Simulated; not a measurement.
# Mo$_{5}$Si$_{3}$: single-point calculation

Mo$_{5}$Si$_{3}$ (I4/mcm, 16 atoms in the cell), computed with DFT, PBE, plane waves, PAW, no spin polarisation.

The structure derives from an entry of the Crystallography Open Database. Some settings of this run were made unusual or wrong on purpose. Figures and captions count atoms from 1; the log counts them from 0 in places.

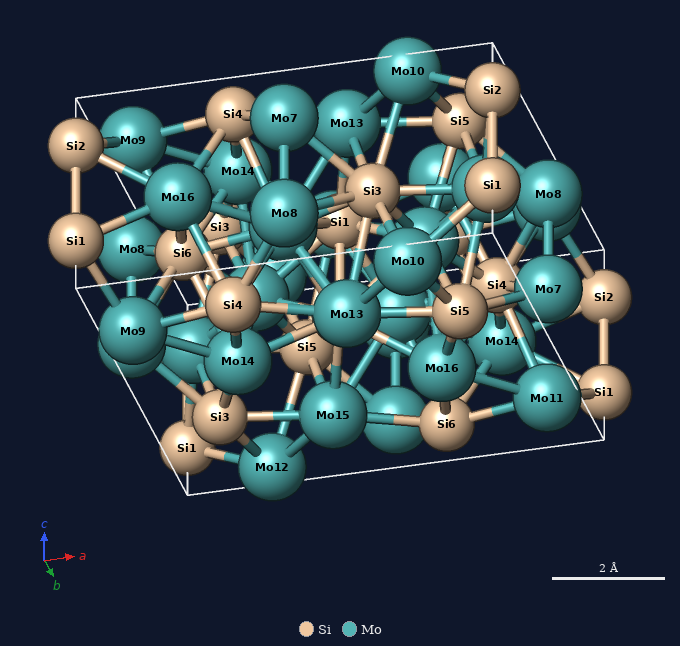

**Figure 1.** The structure as given in the input (ball-and-stick view of the cell 2 times as large as that of the calculation, set on its symmetry axes, seen at an oblique angle; atoms are numbered from 1 in the order of the input).

### The input
```yaml
crystal:
  lattice:
    - [-3.8728461, 3.8728461, 1.96770448]
    - [3.8728461, -3.8728461, 1.96770448]
    - [3.8728461, 3.8728461, -1.96770448]
  atoms:
    - { symbol: Si, position: [0.25, 0.25, 0.0] }
    - { symbol: Si, position: [0.75, 0.75, 0.0] }
    - { symbol: Si, position: [0.667271139, 0.167271139, 0.834542278] }
    - { symbol: Si, position: [0.167271139, 0.332728861, 0.5] }
    - { symbol: Si, position: [0.332728861, 0.832728861, 0.165457722] }
    - { symbol: Si, position: [0.832728861, 0.667271139, 0.5] }
    - { symbol: Mo, position: [0.75, 0.25, 0.5] }
    - { symbol: Mo, position: [0.25, 0.75, 0.5] }
    - { symbol: Mo, position: [0.2241569914, 0.0767342595, 0.3008912509] }
    - { symbol: Mo, position: [0.0767342595, 0.7758430086, 0.8525772682] }
    - { symbol: Mo, position: [0.7758430086, 0.9232657405, 0.6991087491] }
    - { symbol: Mo, position: [0.9232657405, 0.2241569914, 0.1474227318] }
    - { symbol: Mo, position: [0.2758430086, 0.5767342595, 0.8525772682] }
    - { symbol: Mo, position: [0.4232657405, 0.2758430086, 0.6991087491] }
    - { symbol: Mo, position: [0.7241569914, 0.4232657405, 0.1474227318] }
    - { symbol: Mo, position: [0.5767342595, 0.7241569914, 0.3008912509] }
basis:
  ecutwfc: 420
kpoints:
  mp_grid: { grid: [8, 8, 8] }
hamiltonian:
  xc: pbe
scf:
  occupations: { method: gaussian, width: 0.1 }
  max_iter: 60
output:
  forces: true
  eigenvalues: true
  stress: true
```

Command:
```bash
dft run input.yaml --threads 1 --pin off --max-ram 2560MiB --backend cpu --events-out ev --progress --plain --runs-dir out
```

### Output
```
Engine: dft, x86_64-unknown-linux-gnu
Pseudopotentials: kind: paw
Pseudopotential: Si, paw, valence charge 4, recommended cutoff 420 eV (normal), Si.paw
Pseudopotential: Mo, paw, valence charge 14, recommended cutoff 420 eV (normal), Mo.paw
Functional definition: PBE
  parameter kappa = 0.804
  parameter beta = 0.06672455060314922
  exchange = pbe_x(kappa = kappa, mu = beta*pi^2/3)
  correlation = pbe_c(beta = beta)
Crystal: 16 atoms, lattice volume = 118.054 Å³
Basis set: ecut = 420 eV, 2323 PW (Γ), exchange–correlation on 80×80×80 points (8 copies of the dense FFT grid, shifted against one another)
Bands: 99, of which v1, the nominal top of the filled ones, is band 82 counted from 1 (81 counted from 0)
Symmetry: 16 space group operations
Space group: I4/mcm (ITA 140), of the structure as read, at distance tolerance 4.9e-5 Å
k-points: 59 of 512
Non-local potential: Si, projectors of the file, l = 0: 2, l = 1: 2, l = 2: 2
Non-local potential: Mo, projectors of the file, l = 0: 3, l = 1: 2, l = 2: 2, l = 3: 1
PAW form: soft (Blöchl's): semilocal exchange-correlation on the pseudo side does not see the compensation charge
PAW one-centre angular grid: Si, 110 points (default); XC on 64 Gauss nodes
PAW one-centre angular grid: Mo, 590 points (default); XC on 64 Gauss nodes
Initial density: superposition of atomic densities (neutral atoms: chi_scale 0, normalization atom), corrected by the library's trained network
Initial wavefunctions: pseudopotential atomic-orbital guess
Functional: x = pbe(κ = 0.804, μ = 0.2195149727645171), c = pbe(β = 0.06672455060314922)
SCF iter   1: F=—  HF=-53258.692684 eV  |F-HF|=—  |Δ(HF+E_count)|=         —  Δρ=7.60e-2  dr2=1.58e1  ethr=1.77e-3  ⟨swp⟩=7.6  Hψ=26966  notcnv=0  defer=86
preconditioner: auto → Kerker (q_TF=auto, 2.882 Å⁻¹)  [metal: Δε(μ)=0.001 eV  Ē_g=21.530 eV  σ=0.100 eV  W_gap=0.01  n_scr=44 (ndim 8)  ℏωp=40.8 eV  f_vac=0.001  D(μ)=6.26/eV (n_scr^D=52)]
SCF iter   2: F=—  HF=-53256.506786 eV  |F-HF|=—  |Δ(HF+E_count)|=    2.19e0  Δρ=3.93e-2  dr2=3.41e0  ethr=1.77e-3  ⟨swp⟩=2.9  Hψ=9573  notcnv=0  defer=511
SCF iter   3: F=—  HF=-53255.801652 eV  |F-HF|=—  |Δ(HF+E_count)|=   7.05e-1  Δρ=9.30e-3  dr2=1.29e-1  ethr=1.77e-3  ⟨swp⟩=2.4  Hψ=8286  notcnv=0  defer=511
SCF iter   4: F=—  HF=-53255.764819 eV  |F-HF|=—  |Δ(HF+E_count)|=   3.68e-2  Δρ=1.56e-3  dr2=1.72e-3  ethr=7.87e-5  ⟨swp⟩=2.1  Hψ=8819  notcnv=0  defer=498
SCF iter   5: F=—  HF=-53255.764359 eV  |F-HF|=—  |Δ(HF+E_count)|=   4.60e-4  Δρ=2.43e-4  dr2=3.47e-5  ethr=1.05e-6  ⟨swp⟩=2.3  Hψ=9989  notcnv=0  defer=498
SCF iter   6: F=—  HF=-53255.764300 eV  |F-HF|=—  |Δ(HF+E_count)|=   5.95e-5  Δρ=2.84e-5  dr2=1.04e-6  ethr=2.11e-8  ⟨swp⟩=2.0  Hψ=8172  notcnv=0  defer=498
SCF iter   7: F=-53255.764300 eV  HF=-53255.764300 eV  |F-HF|=6.74e-9  |Δ(HF+E_count)|=   1.13e-7  Δρ=4.87e-6  dr2=1.32e-8  ethr=6.10e-11  ⟨swp⟩=15.1  Hψ=31724  notcnv=0
SCF 1 converged in 7 iterations: F = -53255.764300 eV  dr2 = 1.32e-8
  greatest PAW one-centre occupation: 1.021 electrons in one spin orbital (limit 2), on the Mo atom at site 7 (counted from 0), in its partial waves of l = 1
```

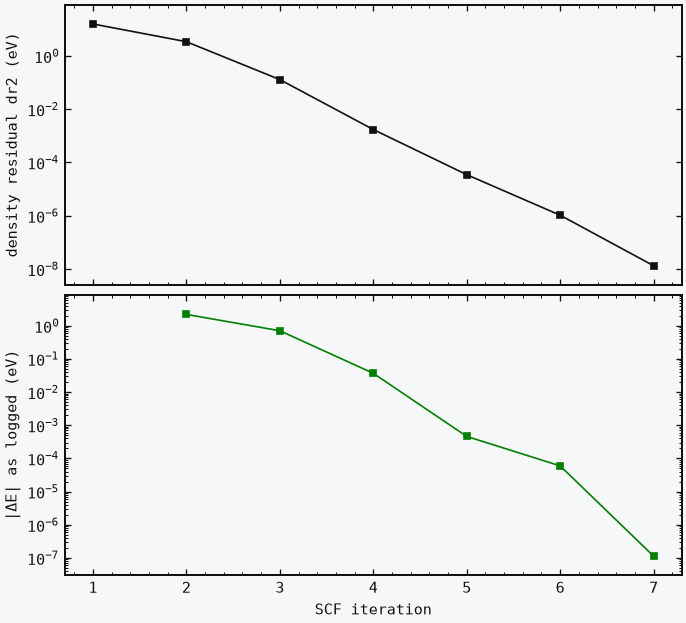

**Figure 2.** Convergence of the self-consistent field: density residual dr2 and size of the energy change against the SCF iteration. The residual falls at every step.

```
SCF converged after 7 iterations
Free energy (F): -53255.764300 eV
Harris-Foulkes:  -53255.764300 eV  (|F-HF|=6.74e-9)
Internal energy: -53255.733419 eV  (E = F + TS)
E sigma→0 (E₀):  -53255.748859 eV
Entropy (-TS):   -0.030881 eV (-1.930 meV/atom)
Fermi energy:    37.287466 eV
--- Per-component energies (eV) ---
  E_band       = 2226.788825
  E_kinetic    = 5325.724334
  E_local      = -4939.923138  (includes V_loc(G=0)·N_el)
  E_nonlocal   = 1771.516227
  E_hartree    = 2233.903693
  E_xc         = -2361.718087
  E_vxc        = -2830.166121  (∫ρ·V_xc dr)
  E_paw        = -35178.081298  (= ΣΔE_a)
  E_vpaw       = -1568.168229  (= ΣTr[D̂ρ^β])
  E_aug_tail   = 0.000381  (compensation charges beyond the density's cutoff)
  E_ewald      = -20107.155531
  E_smearing   = -0.030881  (= −TS)
  E_closure    = 0.000000  (closes the sum)
  Σ components = -53255.764300   (vs F -53255.764300, Δ=0.00e0)
--- Forces (eV/Å), atoms counted from 1 ---
  atom   1  Si    -0.00000000    -0.00000000     0.00000000
  atom   2  Si    -0.00000000     0.00000000     0.00000000
  atom   3  Si     1.78059719     1.78059719     0.00000000
  atom   4  Si    -1.78059719     1.78059719     0.00000000
  atom   5  Si    -1.78059719    -1.78059719     0.00000000
  atom   6  Si     1.78059719    -1.78059719     0.00000000
  atom   7  Mo     0.00000000     0.00000000     0.00000000
  atom   8  Mo    -0.00000000    -0.00000000     0.00000000
  atom   9  Mo     1.62282450    -1.25525411     0.00000000
  atom  10  Mo     1.25525411     1.62282450     0.00000000
  atom  11  Mo    -1.62282450     1.25525411     0.00000000
  atom  12  Mo    -1.25525411    -1.62282450     0.00000000
  atom  13  Mo     1.62282450     1.25525411    -0.00000000
  atom  14  Mo     1.25525411    -1.62282450    -0.00000000
  atom  15  Mo    -1.62282450    -1.25525411     0.00000000
  atom  16  Mo    -1.25525411     1.62282450     0.00000000
  max |Σ_I F_I| component: 8.88e-16 eV/Å
--- Stress (GPa, compression-positive) ---
      626.669494       0.000000       0.000000
        0.000000     626.669494      -0.000000
        0.000000      -0.000000     606.777375
  P = ⅓ Tr σ = 620.0388 GPa (6200.388 kbar)
--- Band table (eV; the first three rows and the last of 59) ---
  k-point 0: bands = ["-25.7353", "-24.2960", "-23.9142", "-23.9142", "-23.4756", "-23.3211", "-23.0894", "-23.0894", "-22.8091", "-22.7806", "-4.5808", "-1.1936", "-1.1936", "-0.9597", "-0.2640", "-0.2640", "-0.1590", "0.1141", "0.4501", "0.4501", "0.6878", "0.9805", "1.3271", "1.3895", "1.7710", "1.7710", "2.1735", "2.1735", "2.4051", "2.4398", "2.4398", "2.9397", "3.1188", "3.1188", "3.1484", "3.3280", "3.3774", "3.3774", "3.4634", "6.1818", "22.9953", "23.7280", "24.9692", "24.9692", "26.2285", "27.1842", "27.9801", "27.9801", "28.1824", "28.1824", "28.2683", "28.5092", "29.1580", "29.2043", "29.5373", "29.6872", "29.7533", "29.7533", "30.0618", "30.1490", "30.1490", "30.6631", "30.6949", "31.4489", "31.4489", "31.9700", "32.2962", "32.2962", "32.3435", "33.2673", "33.4241", "34.5830", "35.4690", "35.6604", "35.6604", "35.8979", "35.8979", "36.8213", "37.6477", "37.7238", "37.7238", "38.1839", "38.7359", "38.7834", "38.7834", "38.9071", "38.9298", "40.2087", "40.2087", "40.2743", "40.7270", "42.0055", "42.0055", "42.1678", "42.2063", "42.2063", "42.3442", "43.9832", "44.0953"]
  k-point 1: bands = ["-25.7320", "-24.2927", "-23.9383", "-23.9002", "-23.4618", "-23.3676", "-23.0854", "-23.0578", "-22.8091", "-22.7796", "-4.5795", "-1.2872", "-1.1685", "-0.8123", "-0.3905", "-0.2425", "-0.0110", "0.0809", "0.3793", "0.4579", "0.6552", "0.9299", "1.3410", "1.3720", "1.7455", "1.7869", "2.1614", "2.2662", "2.4237", "2.4567", "2.4615", "2.8919", "2.9906", "3.0724", "3.2527", "3.2701", "3.3372", "3.4190", "3.5669", "6.1812", "23.1154", "23.8054", "24.9124", "24.9441", "26.0544", "27.0191", "27.8364", "28.0277", "28.2212", "28.3346", "28.3622", "28.6427", "28.8556", "29.0450", "29.2348", "29.5020", "29.8492", "30.0970", "30.1302", "30.4024", "30.4592", "30.5516", "30.5708", "31.4451", "31.7563", "31.8758", "32.4455", "32.4912", "32.5297", "33.3095", "33.3973", "34.5115", "35.4996", "35.5311", "35.5611", "35.6999", "35.7427", "36.8323", "37.3984", "37.4466", "37.4655", "38.2826", "38.4496", "38.6946", "38.6980", "39.1798", "39.2755", "39.3942", "40.1235", "40.4503", "41.4541", "41.6702", "41.6871", "42.0800", "42.2497", "42.5175", "42.7348", "43.6975", "43.8066"]
  k-point 2: bands = ["-25.7238", "-24.2830", "-23.9938", "-23.8601", "-23.4626", "-23.4336", "-23.0756", "-23.0055", "-22.8091", "-22.7766", "-4.5767", "-1.3792", "-1.1056", "-0.5891", "-0.5200", "-0.1840", "0.0099", "0.1735", "0.2484", "0.4041", "0.5705", "0.8982", "1.2837", "1.3452", "1.7908", "1.8205", "2.1407", "2.3718", "2.3751", "2.5003", "2.5689", "2.8072", "2.8931", "2.9963", "3.1420", "3.2728", "3.3858", "3.4952", "3.6825", "6.1799", "23.4226", "24.0329", "24.7748", "24.9060", "25.6962", "26.7750", "27.5560", "27.8021", "28.3088", "28.3472", "28.6702", "28.7415", "28.7797", "28.7911", "28.8005", "29.7297", "29.8825", "29.9614", "30.0684", "30.5228", "30.5886", "30.9929", "31.1854", "31.2304", "32.1017", "32.1438", "32.7237", "33.0005", "33.0442", "33.3458", "33.4379", "34.2303", "35.1883", "35.2766", "35.3030", "35.3559", "35.7140", "36.5360", "36.7281", "37.1068", "37.1737", "37.6698", "38.1214", "38.5173", "38.7880", "39.1225", "39.1238", "39.6746", "39.8686", "40.7390", "41.1038", "41.3731", "41.8084", "42.3302", "42.6920", "42.8316", "43.3212", "43.5143", "43.6523"]
  k-point 58: bands = ["-25.6937", "-24.1129", "-24.1129", "-23.8757", "-23.7806", "-23.4047", "-22.9061", "-22.9061", "-22.8190", "-22.8092", "-4.5682", "-1.1629", "-1.1629", "-0.6089", "-0.1319", "-0.1319", "-0.0499", "-0.0380", "-0.0380", "0.1380", "1.0030", "1.0732", "1.1985", "1.3168", "1.5848", "1.5848", "2.2816", "2.2890", "2.2890", "2.2900", "2.5284", "2.6846", "2.6846", "3.1729", "3.1729", "3.4061", "3.4061", "3.6058", "3.9949", "6.1744", "23.5606", "24.4906", "25.2064", "25.2064", "25.3315", "26.9281", "26.9281", "27.0301", "27.4450", "27.9987", "28.1989", "28.6206", "28.6206", "29.0515", "29.1541", "29.7753", "29.7753", "30.4980", "30.6245", "30.6245", "31.3317", "31.5426", "31.8949", "32.2949", "32.8546", "32.9992", "32.9992", "33.2680", "33.4614", "33.4614", "34.0278", "34.3759", "34.3759", "34.5681", "34.6755", "35.3254", "35.4160", "35.4160", "35.5619", "36.2665", "36.2665", "36.7747", "37.5463", "37.5463", "37.5637", "37.7689", "37.7689", "38.8270", "38.9465", "40.7115", "41.7393", "41.7393", "41.9831", "41.9840", "42.9084", "43.1090", "43.1090", "43.8756", "44.5874"]
```

### Outcome

- outcome: converged
- space group (tolerance 0.01 Å): I4/mcm (140)
- electrons treated: 164
- free energy: −53255.7643 eV
- Fermi energy: 37.287 eV
- gap on the k-point mesh: none (metallic)
- pressure: 620.04 GPa
- largest force (length of the vector): 2.518 eV/Å
- hardware: 1 thread of Intel Xeon (Granite Rapids), 192 GiB of memory available, shared host
- wall time: 24 s
- peak memory: 0.8 GiB

A setting was made wrong on purpose: a lattice far too small (`crystal.lattice`). The atoms are squeezed together and the pressure is enormous. The program still converged, but the numbers can't be taken as results for the intended system.
